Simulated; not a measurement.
# Lu_Mg in MgO (Fm-3m), charge +1

Wanted: the geometry of Lu_Mg at charge +1 in MgO (Fm-3m), and the states that it brings. We take a cell of 54 host atoms with 1 Mg taken out and 1 Lu put in.

Calculated with an electronic-structure code; plane-wave PAW DFT, r2SCAN; relaxation and single points of a defect supercell at fixed charge in a uniform background.

## 1. The structure

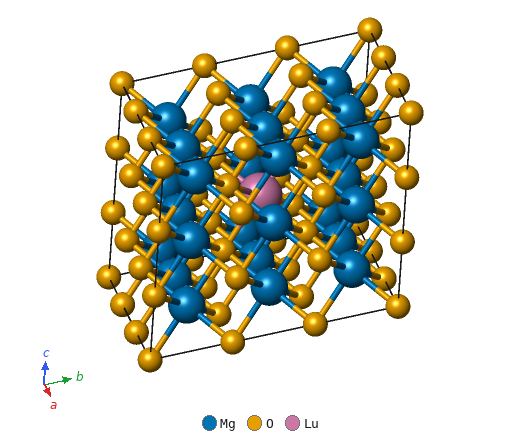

The starting structure, seen slightly off an axis (magnesium blue, oxygen orange, lutetium pink). Bonds to atoms that aren't drawn are left out. Some periodic images of atoms are drawn too.

The cell holds 54 atoms: 26 Mg, 27 O and 1 Lu. Its edges and angles: a = 8.925 Å, b = 8.925 Å, c = 8.925 Å, α = 60.0°, β = 60.0°, γ = 60.0°. It derives from MgO (space group Fm-3m). Nearest the centre at fractional (0.667, 0.667, 0.333): Lu51 at 0.00 Å, O28 at 2.10 Å, O44 at 2.10 Å, O32 at 2.10 Å, O34 at 2.10 Å, O46 at 2.10 Å, O50 at 2.10 Å, Mg9 at 2.98 Å. The cell carries charge +1.

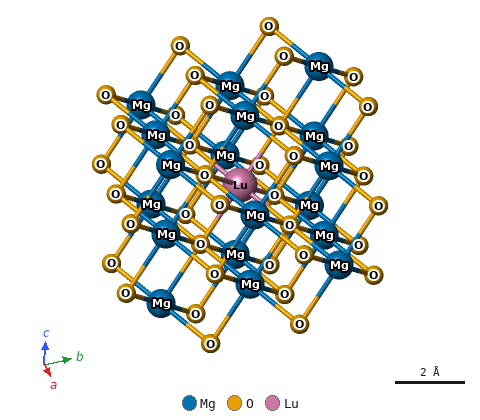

The atoms within 5 Å of the centre.

The host's dielectric constants go in as inputs: 3.24 for the electrons alone, 10.37 with the ions, from a response run on this crystal (DFPT, PBEsol) at that run's own cell.

The cell's shortest repeat is 8.9 Å.

## 2. Relaxation, r2SCAN

Random displacements of about 0.05 Å break the site symmetry at the start, so that the relaxation can reach a distorted minimum if there is one. Forces are taken at one point at (¼, ¼, ¼). The cell holds 1 electron fewer than the neutral one, with a uniform background that keeps it neutral on the whole.

qp1.relax/input.yaml reads:

```yaml
crystal:
  lattice:
    - [0.0, 6.31124291, 6.31124291]
    - [6.31124291, 0.0, 6.31124291]
    - [6.31124291, 6.31124291, 0.0]
  atoms:
    - { symbol: Mg, position: [0.0, 0.0, 0.0] }
    - { symbol: O, position: [0.16666667, 0.16666667, 0.16666667] }
    - { symbol: Mg, position: [0.0, 0.0, 0.33333333] }
    - { symbol: O, position: [0.16666667, 0.16666667, 0.5] }
    - { symbol: Mg, position: [0.0, 0.0, 0.66666667] }
    - { symbol: O, position: [0.16666667, 0.16666667, 0.83333333] }
    - { symbol: Mg, position: [0.0, 0.33333333, 0.0] }
    - { symbol: O, position: [0.16666667, 0.5, 0.16666667] }
    - { symbol: Mg, position: [0.0, 0.33333333, 0.33333333] }
    - { symbol: O, position: [0.16666667, 0.5, 0.5] }
    - { symbol: Mg, position: [0.0, 0.33333333, 0.66666667] }
    - { symbol: O, position: [0.16666667, 0.5, 0.83333333] }
    - { symbol: Mg, position: [0.0, 0.66666667, 0.0] }
    - { symbol: O, position: [0.16666667, 0.83333333, 0.16666667] }
    - { symbol: Mg, position: [0.0, 0.66666667, 0.33333333] }
    - { symbol: O, position: [0.16666667, 0.83333333, 0.5] }
    - { symbol: Mg, position: [0.0, 0.66666667, 0.66666667] }
    - { symbol: O, position: [0.16666667, 0.83333333, 0.83333333] }
    - { symbol: Mg, position: [0.33333333, 0.0, 0.0] }
    - { symbol: O, position: [0.5, 0.16666667, 0.16666667] }
    - { symbol: Mg, position: [0.33333333, 0.0, 0.33333333] }
    - { symbol: O, position: [0.5, 0.16666667, 0.5] }
    - { symbol: Mg, position: [0.33333333, 0.0, 0.66666667] }
    - { symbol: O, position: [0.5, 0.16666667, 0.83333333] }
    - { symbol: Mg, position: [0.33333333, 0.33333333, 0.0] }
    - { symbol: O, position: [0.5, 0.5, 0.16666667] }
    - { symbol: Mg, position: [0.33333333, 0.33333333, 0.33333333] }
    - { symbol: O, position: [0.5, 0.5, 0.5] }
    - { symbol: Mg, position: [0.33333333, 0.33333333, 0.66666667] }
    - { symbol: O, position: [0.5, 0.5, 0.83333333] }
    - { symbol: Mg, position: [0.33333333, 0.66666667, 0.0] }
    - { symbol: O, position: [0.5, 0.83333333, 0.16666667] }
    - { symbol: Mg, position: [0.33333333, 0.66666667, 0.33333333] }
    - { symbol: O, position: [0.5, 0.83333333, 0.5] }
    - { symbol: Mg, position: [0.33333333, 0.66666667, 0.66666667] }
    - { symbol: O, position: [0.5, 0.83333333, 0.83333333] }
    - { symbol: Mg, position: [0.66666667, 0.0, 0.0] }
    - { symbol: O, position: [0.83333333, 0.16666667, 0.16666667] }
    - { symbol: Mg, position: [0.66666667, 0.0, 0.33333333] }
    - { symbol: O, position: [0.83333333, 0.16666667, 0.5] }
    - { symbol: Mg, position: [0.66666667, 0.0, 0.66666667] }
    - { symbol: O, position: [0.83333333, 0.16666667, 0.83333333] }
    - { symbol: Mg, position: [0.66666667, 0.33333333, 0.0] }
    - { symbol: O, position: [0.83333333, 0.5, 0.16666667] }
    - { symbol: Mg, position: [0.66666667, 0.33333333, 0.33333333] }
    - { symbol: O, position: [0.83333333, 0.5, 0.5] }
    - { symbol: Mg, position: [0.66666667, 0.33333333, 0.66666667] }
    - { symbol: O, position: [0.83333333, 0.5, 0.83333333] }
    - { symbol: Mg, position: [0.66666667, 0.66666667, 0.0] }
    - { symbol: O, position: [0.83333333, 0.83333333, 0.16666667] }
    - { symbol: Lu, position: [0.66666667, 0.66666667, 0.33333333] }
    - { symbol: O, position: [0.83333333, 0.83333333, 0.5] }
    - { symbol: Mg, position: [0.66666667, 0.66666667, 0.66666667] }
    - { symbol: O, position: [0.83333333, 0.83333333, 0.83333333] }
  host:
    repeats: [3, 3, 3]
    atoms:
      - { symbol: Mg, position: [0.0, 0.0, 0.0] }
      - { symbol: O, position: [0.5, 0.5, 0.5] }
total_charge: 1
basis:
  ecutwfc: 500
  xc_grid: 2
hamiltonian:
  xc: r2scan
  pseudopotentials: { kind: paw, paw: { folder: soft_1 } }
kpoints:
  mp_grid: { grid: [1, 1, 1], shift: [0.25, 0.25, 0.25] }
scf:
  occupations: { method: fixed }
  max_iter: 100
output:
  forces: true
  charged_corrections:
    epsilon: 3.24
    static_epsilon: 10.37
    defect_position: [0.666667, 0.666667, 0.333333]
relax:
  f_tol: 0.02
  max_steps: 80
  random_displacement: { amplitude: 0.05, seed: 9734 }
checkpoint:
  write: "../qp1.relax.run"
  compress: false
  write_wavefunctions: true
  write_every: 100000
```

The run is started by

```console
> dft run input.yaml --threads 4 --pin off --max-ram 7536MiB --backend cpu --events-out ev --progress --plain --runs-dir out
```

Numbers of over 12 decimals in the logs are rounded to 6 here.

What it wrote:

```text
[... repeated set-up lines and file paths are left out, and long positions are rounded to six places ...]
Engine: dft, aarch64-unknown-linux-gnu
Pseudopotentials: kind: paw
Pseudopotential: Mg, paw, valence charge 10, recommended cutoff 500 eV (meta_gga), soft_1/Mg.paw
Pseudopotential: O, paw, valence charge 6, recommended cutoff 500 eV (meta_gga), soft_1/O.paw
Pseudopotential: Lu, paw, valence charge 25, recommended cutoff 500 eV (meta_gga), soft_1/Lu.paw
Functional definition: r2SCAN
  parameter k0 = 0.174
  parameter k1 = 0.065
  parameter a1 = 4.9479
  exchange = r2scan_x(k0 = k0, k1 = k1, a1 = a1)
  correlation = r2scan_c
Crystal: 54 atoms, lattice volume = 502.776 Å³
Basis set: ecut = 500 eV, 12675 PW (Γ), exchange–correlation on 144×144×144 points (8 copies of the dense FFT grid, shifted against one another)
Bands: 277, of which v1, the nominal top of the filled ones, is band 223 counted from 1 (222 counted from 0)
Symmetry: 1 space group operations
k-points: 1
Non-local potential: Mg, projectors of the file, l = 0: 3, l = 1: 2, l = 2: 1
Non-local potential: O, projectors of the file, l = 0: 2, l = 1: 2, l = 2: 1
Non-local potential: Lu, projectors of the file, l = 0: 3, l = 1: 2, l = 2: 2, l = 3: 3
PAW form: soft (Blöchl's): semilocal exchange-correlation on the pseudo side does not see the compensation charge
PAW frozen core: Mg, regenerated for the run's functional (the file was generated under x = pbe(κ = 0.804, μ = 0.219515), c = pbe(β = 0.066725))
PAW frozen core: O, regenerated for the run's functional (the file was generated under x = pbe(κ = 0.804, μ = 0.219515), c = pbe(β = 0.066725))
PAW frozen core: Lu, regenerated for the run's functional (the file was generated under x = pbe(κ = 0.804, μ = 0.219515), c = pbe(β = 0.066725))
PAW one-centre angular grid: Mg, 302 points (default); XC on 224 Gauss nodes
PAW one-centre angular grid: O, 302 points (default); XC on 160 Gauss nodes
PAW one-centre angular grid: Lu, 974 points (default); XC on 160 Gauss nodes
Initial density: superposition of atomic densities (chi_scale 0.1, normalization cell, long waves kept (reshape's long-wave potential 0.19 eV rms))
Initial wavefunctions: pseudopotential atomic-orbital guess
Functional: x = r2scan, c = r2scan; τ floored in thin density (d = 2e-4 eV/Å³)
SCF iter   1: F=—  HF=-80277.972055 eV  |F-HF|=—  |Δ(HF+E_count)|=         —  Δρ=9.38e-2  dr2=3.78e1  dr2_τ=2.60e0  ethr=3.10e-3  ⟨swp⟩=5.0  Hψ=836  notcnv=0  defer=50
preconditioner: auto → Resta (q_TF=auto, 2.674 Å⁻¹)  ε∞=3.2  [insulator: Δε(μ)=3.339 eV  Ē_g=16.868 eV  n_scr=168 (ndim 8)  ℏωp=25.1 eV  f_vac=0.000  ε∞_Penn≈3.2]
SCF iter   2: F=—  HF=-80279.275246 eV  |F-HF|=—  |Δ(HF+E_count)|=    1.30e0  Δρ=4.34e-2  dr2=7.19e0  dr2_τ=4.67e-1  ethr=3.10e-3  ⟨swp⟩=4.0  Hψ=564  notcnv=0  defer=50
SCF iter   3: F=—  HF=-80282.374017 eV  |F-HF|=—  |Δ(HF+E_count)|=    3.10e0  Δρ=2.28e-2  dr2=2.03e0  dr2_τ=1.73e-1  ethr=1.61e-3  ⟨swp⟩=6.0  Hψ=448  notcnv=0  defer=50
SCF iter   4: F=—  HF=-80281.826246 eV  |F-HF|=—  |Δ(HF+E_count)|=   5.48e-1  Δρ=9.48e-3  dr2=2.34e-1  dr2_τ=3.04e-2  ethr=4.54e-4  ⟨swp⟩=3.0  Hψ=552  notcnv=0  defer=52
SCF iter   5: F=—  HF=-80282.097226 eV  |F-HF|=—  |Δ(HF+E_count)|=   2.71e-1  Δρ=3.96e-3  dr2=6.98e-2  dr2_τ=1.11e-2  ethr=5.25e-5  ⟨swp⟩=2.0  Hψ=498  notcnv=0  defer=52
SCF iter   6: F=—  HF=-80282.082740 eV  |F-HF|=—  |Δ(HF+E_count)|=   1.45e-2  Δρ=9.29e-4  dr2=4.58e-3  dr2_τ=3.73e-4  ethr=1.57e-5  ⟨swp⟩=3.0  Hψ=428  notcnv=0  defer=52
SCF iter   7: F=—  HF=-80282.082990 eV  |F-HF|=—  |Δ(HF+E_count)|=   2.50e-4  Δρ=2.90e-4  dr2=2.02e-4  dr2_τ=7.16e-5  ethr=1.03e-6  ⟨swp⟩=3.0  Hψ=428  notcnv=0  defer=52
SCF iter   8: F=—  HF=-80282.083383 eV  |F-HF|=—  |Δ(HF+E_count)|=   3.93e-4  Δρ=1.45e-4  dr2=7.34e-5  dr2_τ=8.92e-6  ethr=4.52e-8  ⟨swp⟩=2.0  Hψ=495  notcnv=0  defer=52
SCF iter   9: F=—  HF=-80282.083423 eV  |F-HF|=—  |Δ(HF+E_count)|=   4.01e-5  Δρ=6.80e-5  dr2=2.24e-5  dr2_τ=2.32e-6  ethr=1.65e-8  ⟨swp⟩=2.0  Hψ=425  notcnv=0  defer=52
SCF iter  10: F=-80282.083419 eV  HF=-80282.083419 eV  |F-HF|=1.48e-8  |Δ(HF+E_count)|=   4.26e-6  Δρ=8.84e-6  dr2=3.63e-7  dr2_τ=1.22e-7  ethr=2.24e-9  ⟨swp⟩=4.0  Hψ=924  notcnv=0
SCF 1 converged in 10 iterations: F = -80282.083419 eV  dr2 = 3.63e-7
  greatest PAW one-centre occupation: 1.000 electrons in one spin orbital (limit 2), on the Mg atom at site 18 (counted from 0), in its partial waves of l = 0
relax step   1: F+E_penalty+E_count = -80282.08341861 eV  Δ(F+E_penalty+E_count) = +0.000e0 eV  max|allowed force component| = 2.602e0 eV/Å  Δτ_max = 0.0000 Å  (10 SCF iters, dr2 threshold 1.00e-5 eV, accepted)
[... the SCF cycles and remarks between the steps are left out from here to the last step ...]
relax step   2: F+E_penalty+E_count = -80283.06419203 eV  Δ(F+E_penalty+E_count) = -9.808e-1 eV  max|allowed force component| = 5.396e-1 eV/Å  Δτ_max = 0.0854 Å  (6 SCF iters, dr2 threshold 1.00e-4 eV, accepted)
relax step   3: F+E_penalty+E_count = -80283.35535111 eV  Δ(F+E_penalty+E_count) = -2.912e-1 eV  max|allowed force component| = 1.778e-2 eV/Å  Δτ_max = 0.0542 Å  (7 SCF iters, dr2 threshold 1.82e-5 eV, accepted)
iter 1 solved again at ethr=5.31e-10 eV; its pass at ethr=3.10e-3 eV (dr2=2.37e-6 eV) is discarded
SCF iter   1: F=—  HF=-80283.355349 eV  |F-HF|=—  |Δ(HF+E_count)|=         —  Δρ=2.93e-5  dr2=2.37e-6  dr2_τ=2.40e-7  ethr=5.31e-10  ⟨swp⟩=1.0  Hψ=683  notcnv=0  defer=50
SCF iter   2: F=—  HF=-80283.355351 eV  |F-HF|=—  |Δ(HF+E_count)|=   1.28e-6  Δρ=1.73e-5  dr2=9.01e-7  dr2_τ=7.96e-8  ethr=5.31e-10  ⟨swp⟩=3.0  Hψ=425  notcnv=0  defer=50
SCF iter   3: F=—  HF=-80283.355352 eV  |F-HF|=—  |Δ(HF+E_count)|=   8.64e-7  Δρ=5.46e-6  dr2=1.15e-7  dr2_τ=1.59e-8  ethr=2.02e-10  ⟨swp⟩=2.0  Hψ=424  notcnv=0  defer=50
SCF iter   4: F=-80283.355351 eV  HF=-80283.355352 eV  |F-HF|=2.73e-8  |Δ(HF+E_count)|=   4.07e-8  Δρ=1.71e-6  dr2=1.23e-8  dr2_τ=1.07e-9  ethr=2.24e-11  ⟨swp⟩=4.0  Hψ=843  notcnv=0
SCF 4 converged in 4 iterations: F = -80283.355351 eV  dr2 = 1.23e-8
relax step   4: F+E_penalty+E_count = -80283.35535149 eV  Δ(F+E_penalty+E_count) = -3.734e-7 eV  max|allowed force component| = 1.751e-2 eV/Å  Δτ_max = 0.0000 Å  (4 SCF iters, accepted)
NSCF: frozen V_eff on 1 k-points
the band table was solved once a step of the walk had ended and its energy, with any forces and stress, was formed, with the checks that follow a solve (1194 applications of the Hamiltonian). They found nothing against the state; [...]
iter 1 solved again at ethr=2.73e-12 eV; its pass at ethr=3.10e-3 eV (dr2=1.22e-8 eV) is discarded
SCF iter   1: F=—  HF=-80283.355352 eV  |F-HF|=—  |Δ(HF+E_count)|=         —  Δρ=1.71e-6  dr2=1.23e-8  dr2_τ=1.07e-9  ethr=2.73e-12  ⟨swp⟩=3.0  Hψ=959  notcnv=0
SCF iter   2: F=-80283.355351 eV  HF=-80283.355352 eV  |F-HF|=1.12e-8  |Δ(HF+E_count)|=   3.94e-9  Δρ=1.00e-6  dr2=4.45e-9  dr2_τ=5.31e-10  ethr=2.73e-12  ⟨swp⟩=4.0  Hψ=785  notcnv=0
SCF 5 converged in 2 iterations: F = -80283.355351 eV  dr2 = 4.45e-9
NSCF: frozen V_eff on 1 k-points
the band table was solved once a step of the walk had ended and its energy, with any forces and stress, was formed, with the checks that follow a solve (847 applications of the Hamiltonian). They found nothing against the state; [...]
SCF converged after 2 iterations
Free energy (F): -80283.355351 eV
Harris-Foulkes:  -80283.355352 eV  (|F-HF|=1.12e-8)
Internal energy: -80283.355351 eV  (E = F + TS)
E sigma→0 (E₀):  -80283.355351 eV
Fermi energy:    8.290180 eV
--- Per-component energies (eV) ---
  E_band       = -7952.641099
  E_kinetic    = 6955.449777
  E_local      = -51081.429472  (includes V_loc(G=0)·N_el)
  E_nonlocal   = 7139.136373
  E_hartree    = 17650.849797
  E_xc         = -2841.946895
  E_vxc        = -4082.917572  (∫ρ·V_xc dr)
  E_paw        = -19793.925593  (= ΣΔE_a)
  E_vpaw       = -2442.656965  (= ΣTr[D̂ρ^β])
  E_aug_tail   = 0.007558  (compensation charges beyond the density's cutoff)
  E_vtau       = 258.066004  (kinetic-family band-sum trace: ∫τ·v_τ [+ j·A + Jᵃ·Aᵃ] dr)
  E_ewald      = -38310.626180
  E_core_change = -0.870715  (= ΣΔE_core)
  E_smearing   = -0.000000  (= −TS)
  E_closure    = -0.000000  (closes the sum)
  E_deformation_potential = 19.028628  (in the stress; not in F)
  Σ components = -80283.355351   (vs F -80283.355351, Δ=0.00e0)
--- Forces (eV/Å), atoms counted from 1 ---
  atom   1  Mg    -0.00012675    -0.00151619     0.01213550
  atom   2  O      0.00734650     0.00327865     0.00285467
  [... 25 atoms left out ...]
  atom  28  O      0.00104381     0.01422150    -0.01603103
  [... 3 atoms left out ...]
  atom  32  O      0.00247484    -0.00648813     0.00876774
  [... 1 atom left out ...]
  atom  34  O      0.01458983     0.00477557    -0.00318708
  atom  35  Mg    -0.00300936    -0.00220236     0.00048752
  [... 8 atoms left out ...]
  atom  44  O     -0.01613064     0.00384047     0.00085682
  [... 1 atom left out ...]
  atom  46  O     -0.00581943     0.01596527    -0.01673281
  atom  47  Mg    -0.00044014    -0.00637998     0.00423187
  [... 2 atoms left out ...]
  atom  50  O     -0.00018157    -0.01418368     0.01761657
  atom  51  Lu     0.00294119    -0.00498174    -0.00026321
  [... 1 atom left out ...]
  atom  53  Mg     0.00686982     0.00585561     0.00339817
  [... 1 atom left out ...]
  max |Σ_I F_I| component: 1.01e-2 eV/Å
--- Charged-cell corrections in eV (Makov–Payne, q = +1.000 e, ε = 10.370) ---
  F (periodic)     = -80283.355351  (uncorrected; the corrections below are reported, never added to it)
  E_corr1          = +0.252188  (monopole, q²α_M/2εL)
  F Makov-Payne    = -80283.103163  (F + E_corr1; no measured alignment; for a localised charge, not one spread in a band: unchecked)
  no potential alignment in this run, which stands beside a crystal: run the host's input off dft write-host-input, and read the two finished runs by dft place-levels (neither reads a slab, a wire or a sheet, whose cell leaves a vacuum)
--- Band table (eV) ---
  k-point 0: bands = ["-66.6680", "-66.6661", "-66.6651", "-66.6640", [... 269 left out ...] "21.6746", "21.7650", "21.7664", "21.7829"]
--- Relaxed structure (4 steps of the walk, 4 accepted, 0 SCFs on fresh bases) ---
  F+E_penalty+E_count = -80283.35535149 eV   max|allowed force component| = 1.751e-2 eV/Å
  atoms:
    - { symbol: Mg, position: [0.002086, 0.001130, -0.001128] }
    - { symbol: O, position: [0.167319, 0.166305, 0.166633] }
    [... 25 atoms left out ...]
    - { symbol: O, position: [0.496257, 0.495487, 0.504639] }
    [... 3 atoms left out ...]
    - { symbol: O, position: [0.496282, 0.837449, 0.162641] }
    [... 1 atom left out ...]
    - { symbol: O, position: [0.496218, 0.837398, 0.504488] }
    - { symbol: Mg, position: [0.327741, 0.666348, 0.673228] }
    [... 8 atoms left out ...]
    - { symbol: O, position: [0.838438, 0.495412, 0.162628] }
    [... 1 atom left out ...]
    - { symbol: O, position: [0.838379, 0.495435, 0.504471] }
    - { symbol: Mg, position: [0.667296, 0.326709, 0.673256] }
    [... 2 atoms left out ...]
    - { symbol: O, position: [0.838374, 0.837225, 0.162602] }
    - { symbol: Lu, position: [0.667335, 0.666317, 0.333584] }
    [... 1 atom left out ...]
    - { symbol: Mg, position: [0.667382, 0.666286, 0.673167] }
    [... 1 atom left out ...]
```

The job ended after 63 s (4 threads of Arm Neoverse V1, shared host; peak memory 1.6 GiB; 4 min of CPU time).

Relaxation path:

```
step  energy less that of the first step (eV)  largest force component (eV/Å)
   1                                   0.0000                          2.6020
   2                                  -0.9808                          0.5396
   3                                  -1.2719                          0.0178
   4                                  -1.2719                          0.0175
```

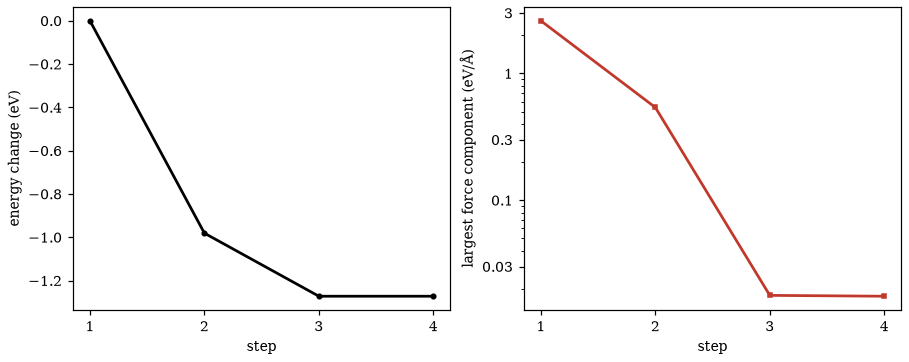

Energy and largest force along the relaxation.

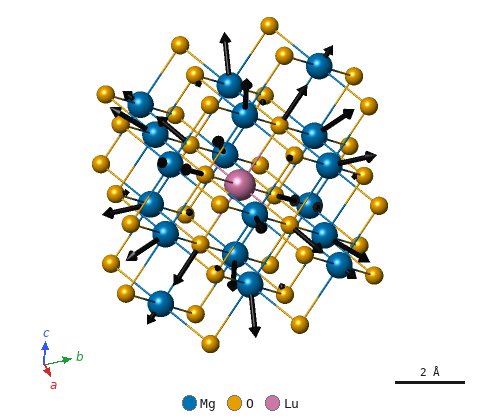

Displacements in the relaxation from the typed sites near the centre, exaggerated, the mean shift taken out; the longest in the cell stands for 0.06 Å.

The atoms that moved most (Å, from the sites as typed, ahead of the random displacement, the mean shift of all atoms taken out):

```
atom      dx      dy      dz  length
Mg45  -0.040   0.000  -0.040   0.057
Mg47   0.000   0.040  -0.040   0.056
Mg33   0.000  -0.039  -0.040   0.056
Mg49  -0.039  -0.040   0.000   0.056
Mg35   0.040   0.000  -0.040   0.056
Mg37   0.000  -0.040   0.039   0.056
 Mg9  -0.040   0.040   0.000   0.056
Mg39   0.040   0.001   0.039   0.056
```

The largest force component ends at 0.0175 eV/Å, within the tolerance of 0.02 eV/Å. The energy fell by 1.27 eV, counted from the randomly displaced start.

Neighbours of Lu51 at the end:

```
atom  distance (Å)
 O44         2.158
 O28         2.158
 O46         2.158
 O50         2.158
 O34         2.158
 O32         2.158
Mg49         3.031
 Mg9         3.031
Mg13         3.031
Mg53         3.031
Mg33         3.031
Mg21         3.031
Mg45         3.031
Mg37         3.031
Mg15         3.031
Mg35         3.031
```

[end of part 1 of 2]

[Logs are printed without paths, hosts, clocks, repeated set-up lines and the standing remarks that a program may print on its own settings, such as how far it seeks lower states.]

[Hosts, paths, dates, database ids (printed as entryN), source tags and the programs' standing remarks are cut or masked in the printed files.]

[A defect's name tells the site on which it was built; relaxed atoms can leave that site.]

[For some hosts the program warned that the k-mesh of the response run may be too coarse for force constants and the static dielectric constant; such warnings are not shown here.]
